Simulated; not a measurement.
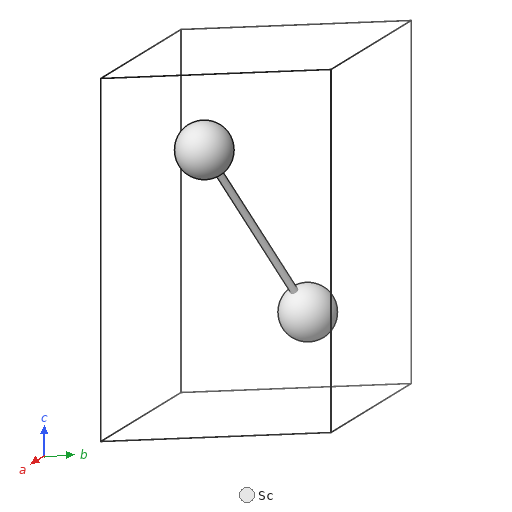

System: Sc, space group P6_3/mmc (No. 194). The picture shows the conventional cell.

Structure:
```yaml
crystal:
  lattice:
    - [3.30900, 0.00000, 0.00000]
    - [-1.65450, 2.86568, 0.00000]
    - [0.00000, 0.00000, 5.27330]
  atoms:
    - { symbol: Sc, position: [0.66667, 0.33333, 0.75000] }
    - { symbol: Sc, position: [0.33333, 0.66667, 0.25000] }
```

Computed with an electronic-structure code: all-electron LAPW DFT, no spin polarisation; energies at scaled volumes of the given cell, shape and fractions fixed, counted from the fit's minimum, third-order Birch-Murnaghan fit. Level: r2SCAN.

- k mesh: 9×9×5
- occupations: Fermi–Dirac
- smearing width: 0.05 eV
- potentials: all electron LAPW, scalar relativistic
- program settings: basis error eV/atom 0.001

Predict the energy and pressure against volume. The volume takes the values 23.50, 24.00, 24.50, 25.00, 25.50, 26.00, 26.50 Å³/atom.

A third-order Birch–Murnaghan fit gives V0 = 24.96 Å³/atom, B0 = 55.4 GPa and B′ = 3.5. The energy is 16.18 meV/atom at volume 23.50 Å³/atom and 15.00 meV/atom at 26.50 Å³/atom; the lowest computed point is at volume 25.00 Å³/atom (0.02 meV/atom). The pressure falls from 3.70 GPa at volume 23.50 Å³/atom to −3.00 GPa at 26.50 Å³/atom, and changes sign near 24.97 Å³/atom.

| volume (Å³/atom) | energy (meV/atom) | pressure (GPa) |
| --- | --- | --- |
| 23.50 | 16.18 | 3.70 |
| 24.00 | 6.78 | 2.33 |
| 24.50 | 1.50 | 1.07 |
| 25.00 | 0.02 | −0.08 |
| 25.50 | 1.96 | −1.14 |
| 26.00 | 7.02 | −2.11 |
| 26.50 | 15.00 | −3.00 |

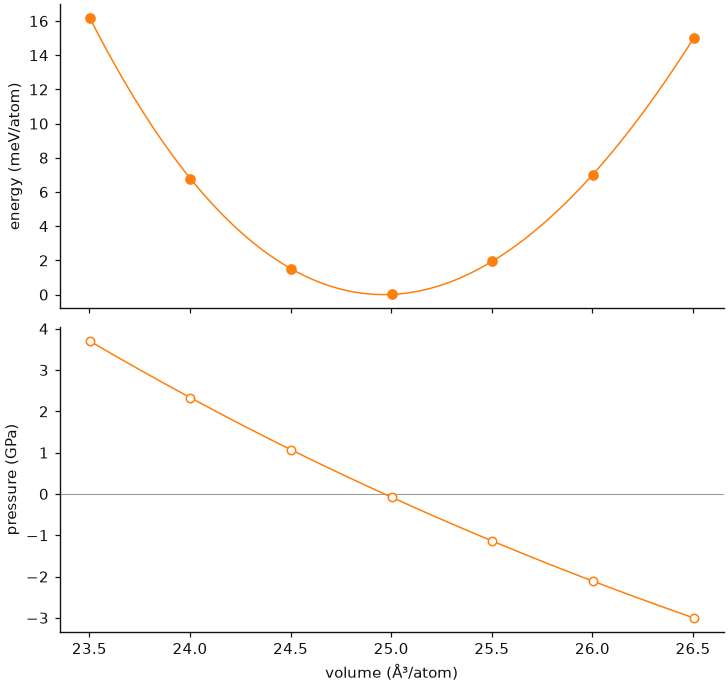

Caveats: shape and atomic fractions are frozen while scaling, which makes layered, chain and framework solids too stiff.

Time and hardware: the r2SCAN equation of state behind this (2 atoms in its input) took 46 s of wall time on one thread of Arm Neoverse V1. The host was shared, so the time is rough. The program was a development build.
